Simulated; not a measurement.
# H_i (antibonding, by C) in SiC (F-43m), charge −1

How does the lattice of SiC (F-43m) respond to H_i (antibonding, by C) at charge −1, and which states lie at the filling edge? The model is a cell of 54 host atoms with 1 H put in.

Method: plane-wave PAW DFT, r2SCAN; relaxation and single points of a defect supercell at fixed charge in a uniform background.

## 1. The structure

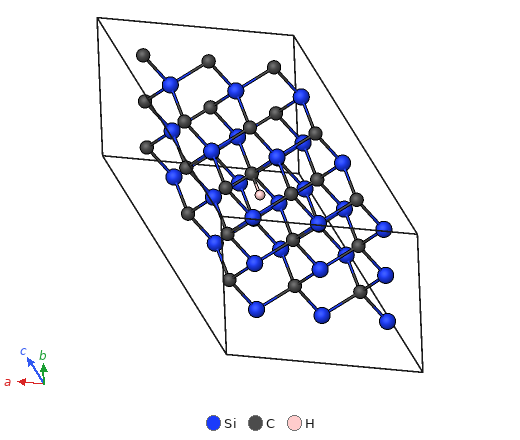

The cell as given, from a free direction (silicon blue, carbon dark grey, hydrogen pink).

The cell holds 55 atoms: 27 Si, 27 C and 1 H. Its edges and angles: a = 9.242 Å, b = 9.242 Å, c = 9.242 Å, α = 60.0°, β = 60.0°, γ = 60.0°. It derives from SiC (space group F-43m). Nearest the centre at fractional (0.465, 0.465, 0.271): H55 at 0.00 Å, C28 at 1.10 Å, Si33 at 1.84 Å, Si45 at 1.84 Å, Si27 at 1.84 Å, C44 at 2.27 Å, C32 at 2.27 Å, C26 at 2.27 Å. The cell carries charge −1.

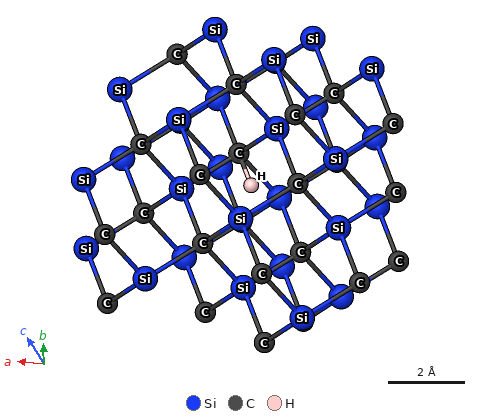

The atoms within 5 Å of the centre.

Coordinates:

```xyz
55
Lattice="0.0000 6.5348 6.5348 6.5348 0.0000 6.5348 6.5348 6.5348 0.0000" Properties=species:S:1:pos:R:3 pbc="T T T"
Si    0.0000    0.0000    0.0000
C     1.0891    1.0891    1.0891
Si    2.1783    2.1783    0.0000
C     3.2674    3.2674    1.0891
Si    4.3566    4.3566    0.0000
C     5.4457    5.4457    1.0891
Si    2.1783    0.0000    2.1783
C     3.2674    1.0891    3.2674
Si    4.3566    2.1783    2.1783
C     5.4457    3.2674    3.2674
Si    6.5348    4.3566    2.1783
C     7.6240    5.4457    3.2674
Si    4.3566    0.0000    4.3566
C     5.4457    1.0891    5.4457
Si    6.5348    2.1783    4.3566
C     7.6240    3.2674    5.4457
Si    8.7131    4.3566    4.3566
C     9.8023    5.4457    5.4457
Si    0.0000    2.1783    2.1783
C     1.0891    3.2674    3.2674
Si    2.1783    4.3566    2.1783
C     3.2674    5.4457    3.2674
Si    4.3566    6.5348    2.1783
C     5.4457    7.6240    3.2674
Si    2.1783    2.1783    4.3566
C     3.2674    3.2674    5.4457
Si    4.3566    4.3566    4.3566
C     5.4457    5.4457    5.4457
Si    6.5348    6.5348    4.3566
C     7.6240    7.6240    5.4457
Si    4.3566    2.1783    6.5348
C     5.4457    3.2674    7.6240
Si    6.5348    4.3566    6.5348
C     7.6240    5.4457    7.6240
Si    8.7131    6.5348    6.5348
C     9.8023    7.6240    7.6240
Si    0.0000    4.3566    4.3566
C     1.0891    5.4457    5.4457
Si    2.1783    6.5348    4.3566
C     3.2674    7.6240    5.4457
Si    4.3566    8.7131    4.3566
C     5.4457    9.8023    5.4457
Si    2.1783    4.3566    6.5348
C     3.2674    5.4457    7.6240
Si    4.3566    6.5348    6.5348
C     5.4457    7.6240    7.6240
Si    6.5348    8.7131    6.5348
C     7.6240    9.8023    7.6240
Si    4.3566    4.3566    8.7131
C     5.4457    5.4457    9.8023
Si    6.5348    6.5348    8.7131
C     7.6240    7.6240    9.8023
Si    8.7131    8.7131    8.7131
C     9.8023    9.8023    9.8023
H     4.8107    4.8107    6.0807
```

The host's dielectric constants go in as inputs: 7.01 for the electrons alone, 10.34 with the ions, computed on the host (DFPT, PBEsol, on the LDA cell), and a cell off the functional's own equilibrium shifts the ionic part.

The cell's shortest repeat is 9.2 Å.

## 2. Geometry, r2SCAN

Random displacements of about 0.05 Å break the site symmetry at the start, so that the relaxation can reach a distorted minimum if there is one. Forces are taken on a 2×2×2 shifted mesh. The cell holds 1 electron more than the neutral one, with a uniform background that keeps it neutral on the whole.

File qm1.relax/input.yaml:

```yaml
crystal:
  lattice:
    - [0.0, 2.17828075, 2.17828075]
    - [2.17828075, 0.0, 2.17828075]
    - [2.17828075, 2.17828075, 0.0]
  atoms:
    - { symbol: Si, position: [0.0, 0.0, 0.0] }
    - { symbol: C, position: [0.25, 0.25, 0.25] }
  supercell: [3, 3, 3]
  defects:
    - { interstitial: { symbol: H, position: [0.465256, 0.465256, 0.2709] } }
total_charge: -1
basis:
  ecutwfc: 500
  xc_grid: 2
hamiltonian:
  xc: r2scan
kpoints:
  mp_grid: { grid: [2, 2, 2], shift: [0.5, 0.5, 0.5] }
scf:
  occupations: { method: fixed }
  max_iter: 100
output:
  forces: true
  charged_corrections: { epsilon: 7.01, static_epsilon: 10.34 }
relax:
  f_tol: 0.02
  max_steps: 80
  random_displacement: { amplitude: 0.05, seed: 9820 }
checkpoint:
  write: "../qm1.relax.run"
  compress: false
  write_wavefunctions: true
  write_every: 100000
```

Run with:

```
dft run input.yaml --threads 4 --pin off --max-ram 7536MiB --backend cpu --events-out ev --progress --plain --runs-dir out
```

Numbers of over 12 decimals in the logs are rounded to 6 here.

Output:

```text
[... repeated set-up lines and file paths are left out, and long positions are rounded to six places ...]
Engine: dft, x86_64-unknown-linux-gnu
Pseudopotentials: kind: paw
Pseudopotential: Si, paw, valence charge 4, recommended cutoff 500 eV (meta_gga), Si.paw
Pseudopotential: C, paw, valence charge 4, recommended cutoff 500 eV (meta_gga), C.paw
Pseudopotential: H, paw, valence charge 1, recommended cutoff 500 eV (meta_gga), H.paw
Functional definition: r2SCAN
  parameter k0 = 0.174
  parameter k1 = 0.065
  parameter a1 = 4.9479
  exchange = r2scan_x(k0 = k0, k1 = k1, a1 = a1)
  correlation = r2scan_c
Crystal: 55 atoms, lattice volume = 558.130 Å³
Basis set: ecut = 500 eV, 14163 PW (Γ), exchange–correlation on 144×144×144 points (8 copies of the dense FFT grid, shifted against one another)
Bands: 164, of which v1, the nominal top of the filled ones, is band 109 counted from 1 (108 counted from 0)
Symmetry: 1 space group operations
k-points: 4 of 8 (time reversal used)
Non-local potential: Si, projectors of the file, l = 0: 2, l = 1: 2, l = 2: 2
Non-local potential: C, projectors of the file, l = 0: 2, l = 1: 2, l = 2: 1
Non-local potential: H, projectors of the file, l = 0: 2, l = 1: 1
PAW form: soft (Blöchl's): semilocal exchange-correlation on the pseudo side does not see the compensation charge
PAW frozen core: Si, regenerated for the run's functional (the file was generated under x = pbe(κ = 0.804, μ = 0.219515), c = pbe(β = 0.066725))
PAW frozen core: C, regenerated for the run's functional (the file was generated under x = pbe(κ = 0.804, μ = 0.219515), c = pbe(β = 0.066725))
PAW one-centre angular grid: Si, 302 points (default); XC on 160 Gauss nodes
PAW one-centre angular grid: C, 302 points (default); XC on 239 of its mesh's 2573 points in the sphere
PAW one-centre angular grid: H, 302 points (default); XC on 160 Gauss nodes
Initial density: superposition of atomic densities (neutral atoms scaled as one to the charged cell's electrons: chi_scale 0, normalization atom), corrected by the library's trained network
Initial wavefunctions: pseudopotential atomic-orbital guess
Functional: x = r2scan, c = r2scan; τ floored in thin density (d = 2e-4 eV/Å³)
SCF iter   1: F=—  HF=-24063.759823 eV  |F-HF|=—  |Δ(HF+E_count)|=         —  Δρ=7.31e-3  dr2=2.76e-1  dr2_τ=5.08e0  ethr=1.77e-3  ⟨swp⟩=5.0  Hψ=2337  notcnv=0  defer=212
preconditioner: auto → Resta (q_TF=auto, 2.333 Å⁻¹)  ε∞=4.3  [insulator: Δε(μ)=0.050 eV  Ē_g=12.850 eV  n_scr=112 (ndim 8)  ℏωp=23.2 eV  f_vac=0.000  ε∞_Penn≈4.3]
SCF iter   2: F=—  HF=-24064.885619 eV  |F-HF|=—  |Δ(HF+E_count)|=    1.13e0  Δρ=4.49e-3  dr2=8.14e-2  dr2_τ=3.37e-3  ethr=1.27e-4  ⟨swp⟩=2.8  Hψ=1136  notcnv=0  defer=212
SCF iter   3: F=—  HF=-24064.874255 eV  |F-HF|=—  |Δ(HF+E_count)|=   1.14e-2  Δρ=1.14e-3  dr2=5.80e-3  dr2_τ=9.91e-4  ethr=3.73e-5  ⟨swp⟩=2.0  Hψ=907  notcnv=0  defer=212
SCF iter   4: F=—  HF=-24064.872655 eV  |F-HF|=—  |Δ(HF+E_count)|=   1.60e-3  Δρ=2.45e-4  dr2=2.73e-4  dr2_τ=2.01e-5  ethr=2.66e-6  ⟨swp⟩=2.8  Hψ=880  notcnv=0  defer=212
SCF iter   5: F=—  HF=-24064.872729 eV  |F-HF|=—  |Δ(HF+E_count)|=   7.39e-5  Δρ=8.85e-5  dr2=4.50e-5  dr2_τ=1.77e-6  ethr=1.25e-7  ⟨swp⟩=2.2  Hψ=948  notcnv=0  defer=212
SCF iter   6: F=-24064.872737 eV  HF=-24064.872738 eV  |F-HF|=1.23e-6  |Δ(HF+E_count)|=   8.87e-6  Δρ=1.66e-5  dr2=2.39e-6  dr2_τ=2.36e-7  ethr=4.59e-9  ⟨swp⟩=4.0  Hψ=1955  notcnv=0
SCF 1 converged in 6 iterations: F = -24064.872737 eV  dr2 = 2.39e-6
  greatest PAW one-centre occupation: 0.676 electrons in one spin orbital (limit 2), on the C atom at site 27 (counted from 0), in its partial waves of l = 0
relax step   1: F+E_penalty+E_count = -24064.87273678 eV  Δ(F+E_penalty+E_count) = +0.000e0 eV  max|allowed force component| = 3.494e0 eV/Å  Δτ_max = 0.0000 Å  (6 SCF iters, dr2 threshold 1.00e-5 eV, accepted)
[... the SCF cycles and remarks between the steps are left out from here to the last step ...]
relax step   2: F+E_penalty+E_count = -24066.57683101 eV  Δ(F+E_penalty+E_count) = -1.704e0 eV  max|allowed force component| = 1.624e0 eV/Å  Δτ_max = 0.0877 Å  (5 SCF iters, dr2 threshold 1.00e-4 eV, accepted)
relax step   3: F+E_penalty+E_count = -24066.90171953 eV  Δ(F+E_penalty+E_count) = -3.249e-1 eV  max|allowed force component| = 2.288e0 eV/Å  Δτ_max = 0.1333 Å  (5 SCF iters, dr2 threshold 1.00e-4 eV, accepted)
relax step   4: F+E_penalty+E_count = -24067.12158634 eV  Δ(F+E_penalty+E_count) = -2.199e-1 eV  max|allowed force component| = 2.508e-1 eV/Å  Δτ_max = 0.1086 Å  (5 SCF iters, dr2 threshold 1.00e-4 eV, accepted)
relax step   5: F+E_penalty+E_count = -24067.13061786 eV  Δ(F+E_penalty+E_count) = -9.032e-3 eV  max|allowed force component| = 2.870e-1 eV/Å  Δτ_max = 0.0506 Å  (4 SCF iters, dr2 threshold 3.93e-6 eV, accepted)
relax step   6: F+E_penalty+E_count = -24067.14531757 eV  Δ(F+E_penalty+E_count) = -1.470e-2 eV  max|allowed force component| = 3.359e-1 eV/Å  Δτ_max = 0.1974 Å  (5 SCF iters, dr2 threshold 5.15e-6 eV, accepted)
relax step   7: F+E_penalty+E_count = -24067.16192931 eV  Δ(F+E_penalty+E_count) = -1.661e-2 eV  max|allowed force component| = 2.528e-1 eV/Å  Δτ_max = 0.0160 Å  (3 SCF iters, dr2 threshold 1.00e-4 eV, accepted)
relax step   8: F+E_penalty+E_count = -24067.20135762 eV  Δ(F+E_penalty+E_count) = -3.943e-2 eV  max|allowed force component| = 3.036e-1 eV/Å  Δτ_max = 0.1960 Å  (4 SCF iters, dr2 threshold 3.62e-5 eV, accepted)
relax step   9: F+E_penalty+E_count = -24067.23018452 eV  Δ(F+E_penalty+E_count) = -2.883e-2 eV  max|allowed force component| = 3.363e-1 eV/Å  Δτ_max = 0.1953 Å  (4 SCF iters, dr2 threshold 5.22e-5 eV, accepted)
relax step  10: F+E_penalty+E_count = -24067.25799470 eV  Δ(F+E_penalty+E_count) = -2.781e-2 eV  max|allowed force component| = 1.206e-1 eV/Å  Δτ_max = 0.1139 Å  (4 SCF iters, dr2 threshold 1.00e-4 eV, accepted)
relax step  11: F+E_penalty+E_count = -24067.26821142 eV  Δ(F+E_penalty+E_count) = -1.022e-2 eV  max|allowed force component| = 1.138e-1 eV/Å  Δτ_max = 0.1039 Å  (5 SCF iters, dr2 threshold 1.87e-6 eV, accepted)
relax step  12: F+E_penalty+E_count = -24067.28064614 eV  Δ(F+E_penalty+E_count) = -1.243e-2 eV  max|allowed force component| = 3.059e-1 eV/Å  Δτ_max = 0.1527 Å  (6 SCF iters, dr2 threshold 1.67e-6 eV, accepted)
relax step  13: F+E_penalty+E_count = -24067.37561222 eV  Δ(F+E_penalty+E_count) = -9.497e-2 eV  max|allowed force component| = 1.122e0 eV/Å  Δτ_max = 0.1951 Å  (5 SCF iters, dr2 threshold 8.33e-5 eV, accepted)
relax step  14: F+E_penalty+E_count = -24067.74343860 eV  Δ(F+E_penalty+E_count) = -3.678e-1 eV  max|allowed force component| = 2.052e0 eV/Å  Δτ_max = 0.1912 Å  (5 SCF iters, dr2 threshold 1.00e-4 eV, accepted)
relax step  15: F+E_penalty+E_count = -24068.23553665 eV  Δ(F+E_penalty+E_count) = -4.921e-1 eV  max|allowed force component| = 1.880e0 eV/Å  Δτ_max = 0.1982 Å  (5 SCF iters, dr2 threshold 1.00e-4 eV, accepted)
relax step  16: F+E_penalty+E_count = -24068.77495491 eV  Δ(F+E_penalty+E_count) = -5.394e-1 eV  max|allowed force component| = 1.277e0 eV/Å  Δτ_max = 0.1952 Å  (5 SCF iters, dr2 threshold 1.00e-4 eV, accepted)
relax step  17: F+E_penalty+E_count = -24069.06904395 eV  Δ(F+E_penalty+E_count) = -2.941e-1 eV  max|allowed force component| = 1.609e-1 eV/Å  Δτ_max = 0.2000 Å  (5 SCF iters, dr2 threshold 1.00e-4 eV, accepted)
relax step  18: F+E_penalty+E_count = -24069.07550744 eV  Δ(F+E_penalty+E_count) = -6.463e-3 eV  max|allowed force component| = 1.239e-2 eV/Å  Δτ_max = 0.0290 Å  (5 SCF iters, dr2 threshold 1.62e-6 eV, accepted)
iter 1 solved again at ethr=3.57e-11 eV; its pass at ethr=3.10e-3 eV (dr2=7.78e-8 eV) is discarded
SCF iter   1: F=—  HF=-24069.075507 eV  |F-HF|=—  |Δ(HF+E_count)|=         —  Δρ=4.61e-6  dr2=7.78e-8  dr2_τ=7.80e-9  ethr=3.57e-11  ⟨swp⟩=1.0  Hψ=1544  notcnv=0  defer=193
SCF iter   2: F=-24069.075507 eV  HF=-24069.075507 eV  |F-HF|=3.25e-8  |Δ(HF+E_count)|=   4.89e-8  Δρ=2.84e-6  dr2=2.91e-8  dr2_τ=8.32e-10  ethr=3.57e-11  ⟨swp⟩=3.0  Hψ=1524  notcnv=0
SCF 19 converged in 2 iterations: F = -24069.075507 eV  dr2 = 2.91e-8
relax step  19: F+E_penalty+E_count = -24069.07550745 eV  Δ(F+E_penalty+E_count) = -1.175e-8 eV  max|allowed force component| = 1.239e-2 eV/Å  Δτ_max = 0.0000 Å  (2 SCF iters, accepted)
NSCF: frozen V_eff on 4 k-points
the band table was solved once a step of the walk had ended and its energy, with any forces and stress, was formed, with the checks that follow a solve (3621 applications of the Hamiltonian). They found nothing against the state; [...]
iter 1 solved again at ethr=1.33e-11 eV; its pass at ethr=3.10e-3 eV (dr2=2.91e-8 eV) is discarded
SCF iter   1: F=—  HF=-24069.075507 eV  |F-HF|=—  |Δ(HF+E_count)|=         —  Δρ=2.84e-6  dr2=2.91e-8  dr2_τ=8.33e-10  ethr=1.33e-11  ⟨swp⟩=1.0  Hψ=1828  notcnv=0
SCF iter   2: F=-24069.075507 eV  HF=-24069.075507 eV  |F-HF|=1.35e-8  |Δ(HF+E_count)|=   2.23e-8  Δρ=1.81e-6  dr2=1.21e-8  dr2_τ=2.98e-10  ethr=1.33e-11  ⟨swp⟩=3.0  Hψ=1436  notcnv=0
SCF 20 converged in 2 iterations: F = -24069.075507 eV  dr2 = 1.21e-8
NSCF: frozen V_eff on 4 k-points
the band table was solved once a step of the walk had ended and its energy, with any forces and stress, was formed, with the checks that follow a solve (2353 applications of the Hamiltonian). They found nothing against the state; [...]
SCF converged after 2 iterations
Free energy (F): -24069.075507 eV
Harris-Foulkes:  -24069.075507 eV  (|F-HF|=1.35e-8)
Internal energy: -24069.075507 eV  (E = F + TS)
E sigma→0 (E₀):  -24069.075507 eV
Fermi energy:    9.718205 eV
--- Per-component energies (eV) ---
  E_band       = 705.343646
  E_kinetic    = 3711.837732
  E_local      = -2794.018708  (includes V_loc(G=0)·N_el)
  E_nonlocal   = 1365.183863
  E_hartree    = 877.014417
  E_xc         = -2759.149402
  E_vxc        = -3235.559074  (∫ρ·V_xc dr)
  E_paw        = -16749.235278  (= ΣΔE_a)
  E_vpaw       = -248.396328  (= ΣTr[D̂ρ^β])
  E_aug_tail   = -0.000288  (compensation charges beyond the density's cutoff)
  E_vtau       = 152.267599  (kinetic-family band-sum trace: ∫τ·v_τ [+ j·A + Jᵃ·Aᵃ] dr)
  E_ewald      = -7717.975264
  E_core_change = -2.732581  (= ΣΔE_core)
  E_smearing   = -0.000000  (= −TS)
  E_closure    = 0.000000  (closes the sum)
  E_deformation_potential = -18.146029  (in the stress; not in F)
  Σ components = -24069.075507   (vs F -24069.075507, Δ=0.00e0)
--- Forces (eV/Å), atoms counted from 1 ---
  atom   1  Si     0.00005588    -0.00107484    -0.00098166
  atom   2  C     -0.00185210    -0.00176031     0.00306930
  [... 23 atoms left out ...]
  atom  26  C      0.00401175     0.00258297     0.00748444
  atom  27  Si     0.00008955     0.00077438    -0.00881313
  atom  28  C      0.01054443     0.01182730     0.00481440
  [... 2 atoms left out ...]
  atom  31  Si     0.00011854    -0.00472858    -0.00209266
  atom  32  C      0.01039431     0.00337751     0.00990114
  atom  33  Si    -0.00011098     0.00207944     0.00404813
  [... 10 atoms left out ...]
  atom  44  C      0.00117864     0.01016627     0.00979930
  atom  45  Si     0.00517853    -0.00367686     0.00411299
  [... 3 atoms left out ...]
  atom  49  Si     0.00431064     0.00293050     0.00009640
  [... 5 atoms left out ...]
  atom  55  H     -0.00208570    -0.00545684     0.00025360
  max |Σ_I F_I| component: 3.08e-2 eV/Å
--- Charged-cell corrections in eV (Makov–Payne, q = -1.000 e, ε = 10.340) ---
  F (periodic)     = -24069.075507  (uncorrected; the corrections below are reported, never added to it)
  E_corr1          = +0.244266  (monopole, q²α_M/2εL)
  F Makov-Payne    = -24068.831242  (F + E_corr1; no measured alignment; for a localised charge, not one spread in a band: unchecked)
  no potential alignment in this run, which stands beside a crystal: run the host's input off dft write-host-input, and read the two finished runs by dft place-levels (neither reads a slab, a wire or a sheet, whose cell leaves a vacuum)
--- Band table (eV) ---
  k-point 0: bands = ["-6.7167", "-5.6232", "-4.9749", "-4.8977", [... 156 left out ...] "18.3245", "18.3246", "18.3503", "18.3682"]
  k-point 1: bands = ["-6.3464", "-5.9790", "-5.6061", "-5.2739", [... 156 left out ...] "18.0074", "18.0306", "18.2191", "18.2897"]
  [... further k-points left out ...]
--- Relaxed structure (19 steps of the walk, 19 accepted, 0 SCFs on fresh bases) ---
  F+E_penalty+E_count = -24069.07550745 eV   max|allowed force component| = 1.239e-2 eV/Å
  atoms:
    - { symbol: Si, position: [-0.001403, -0.003260, 0.001104] }
    - { symbol: C, position: [0.082198, 0.080332, 0.084019] }
    [... 23 atoms left out ...]
    - { symbol: C, position: [0.415525, 0.413665, 0.083955] }
    - { symbol: Si, position: [0.331596, 0.329746, 0.334762] }
    - { symbol: C, position: [0.411668, 0.409790, 0.421013] }
    [... 2 atoms left out ...]
    - { symbol: Si, position: [0.331598, 0.664508, -1.1870155210425004e-6] }
    - { symbol: C, position: [0.411684, 0.750710, 0.080096] }
    - { symbol: Si, position: [0.341150, 0.660566, 0.330885] }
    [... 10 atoms left out ...]
    - { symbol: C, position: [0.752580, 0.409804, 0.080109] }
    - { symbol: Si, position: [0.662464, 0.339242, 0.330896] }
    [... 3 atoms left out ...]
    - { symbol: Si, position: [0.662462, 0.660575, 0.009538] }
    [... 5 atoms left out ...]
    - { symbol: H, position: [0.582118, 0.580177, 0.250620] }
```

The job ended after 4 min (4 threads of Intel Xeon Platinum 8375C at 2.90GHz (Ice Lake), shared host; peak memory 2.8 GiB; 15 min of CPU time).

Step by step:

| step | energy less that of the first step (eV) | largest force component (eV/Å) |
| --- | --- | --- |
| 1 | 0.0000 | 3.4938 |
| 2 | -1.7041 | 1.6239 |
| 3 | -2.0290 | 2.2882 |
| 4 | -2.2488 | 0.2508 |
| 5 | -2.2579 | 0.2870 |
| 6 | -2.2726 | 0.3359 |
| 7 | -2.2892 | 0.2528 |
| 8 | -2.3286 | 0.3036 |
| 9 | -2.3574 | 0.3363 |
| 10 | -2.3853 | 0.1206 |
| 11 | -2.3955 | 0.1138 |
| 12 | -2.4079 | 0.3059 |
| 13 | -2.5029 | 1.1222 |
| 14 | -2.8707 | 2.0520 |
| 15 | -3.3628 | 1.8798 |
| 16 | -3.9022 | 1.2771 |
| 17 | -4.1963 | 0.1609 |
| 18 | -4.2028 | 0.0124 |
| 19 | -4.2028 | 0.0124 |

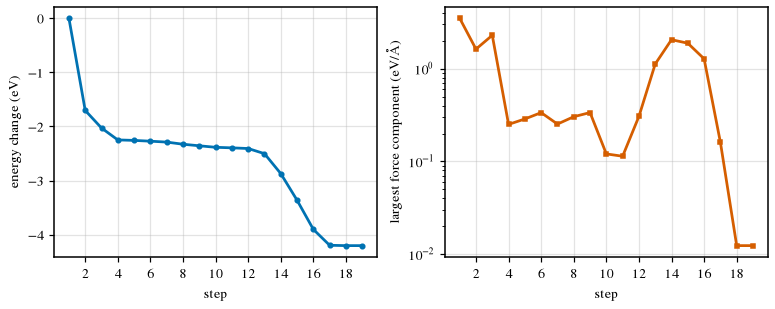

Energy and largest force along the relaxation.

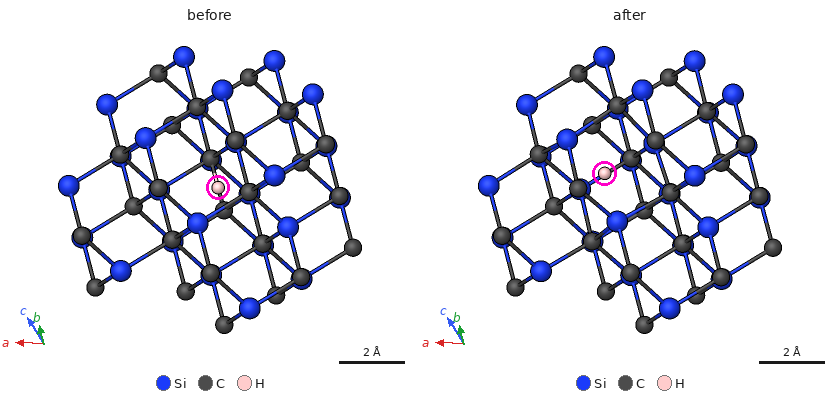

Before and after: the atoms that start within 5 Å of the centre. H55, which moves most, is ringed if it is among them.

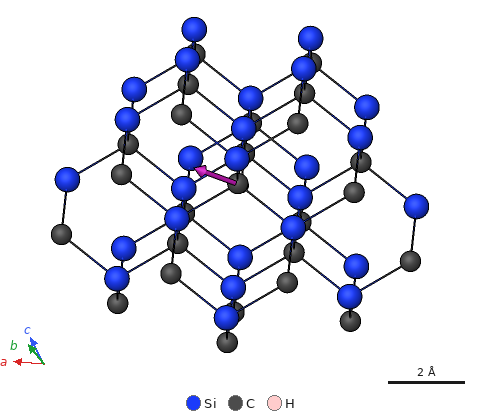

Displacements in the relaxation from the typed sites near the centre, scaled, the mean shift taken out; the longest in the cell stands for 1.75 Å. H lies hidden behind other atoms in this view.

The atoms that moved most (Å, from the sites as typed, ahead of the random displacement, the mean shift of all atoms taken out):

| atom | dx | dy | dz | length |
| --- | --- | --- | --- | --- |
| H55 | 0.623 | 0.624 | 1.515 | 1.753 |
| Si51 | -0.051 | -0.051 | -0.068 | 0.100 |
| C28 | -0.012 | -0.011 | -0.078 | 0.079 |
| Si49 | 0.028 | 0.028 | -0.067 | 0.078 |
| C44 | -0.061 | -0.011 | -0.028 | 0.068 |
| C32 | -0.011 | -0.061 | -0.028 | 0.068 |
| Si33 | -0.051 | 0.028 | 0.011 | 0.059 |
| Si45 | 0.028 | -0.051 | 0.011 | 0.059 |

The largest force component ends at 0.0124 eV/Å, within the tolerance of 0.02 eV/Å. The energy fell by 4.20 eV, counted from the randomly displaced start.

Neighbours of H55 at the end:

| atom | distance (Å) |
| --- | --- |
| Si51 | 1.817 |
| Si45 | 1.818 |
| Si33 | 1.818 |
| Si49 | 1.819 |
| C28 | 2.227 |
| C46 | 2.228 |
| C44 | 2.228 |
| C34 | 2.228 |
| C32 | 2.228 |
| C50 | 2.228 |

(Part 1 of 2 ends here.)

[Logs are printed without paths, hosts, clocks, repeated set-up lines and the standing remarks that a program may print on its own settings, such as how far it seeks lower states.]

[Hosts, paths, dates, database ids (printed as entryN), source tags and the programs' standing remarks are cut or masked in the printed files.]

[A defect's name tells the site on which it was built; relaxed atoms can leave that site.]

[For some hosts the program warned that the k-mesh of the response run may be too coarse for force constants and the static dielectric constant; such warnings are not shown here.]
